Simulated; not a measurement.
# The crystal structure of ZrPt

ZrPt, orthorhombic, space group Cmcm (No. 63), with a = 3.335 Å, b = 10.209 Å and c = 4.251 Å. The picture shows the structure after relaxing cell and atoms with PBEsol with D3(BJ) dispersion.

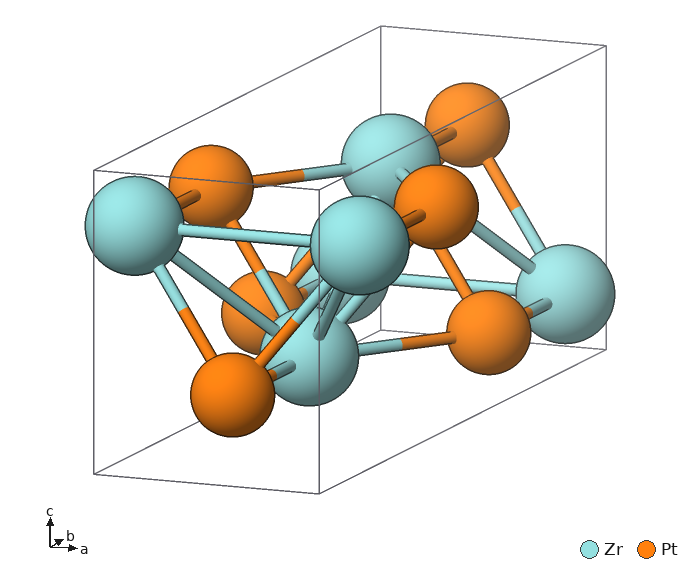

Thin lines mark the conventional cell.

Around each Zr lie eight Zr and seven Pt, 2.72–3.59 Å away. Around each Pt lie seven Zr, five at 2.72–2.75 Å and two at 2.91 Å.

With 4 formula units in a cell of 144.8 Å³ the density is 13.14 g/cm³. The structure is taken as given: this run doesn't tell whether it is the form that the compound takes at room conditions.

The run (cell relaxation, PBEsol+D3(BJ), ZrPt, 4 atoms, k-mesh 12×12×8, cutoff 420 eV) took 44 s on 4 threads of Arm Neoverse V2, shared host.
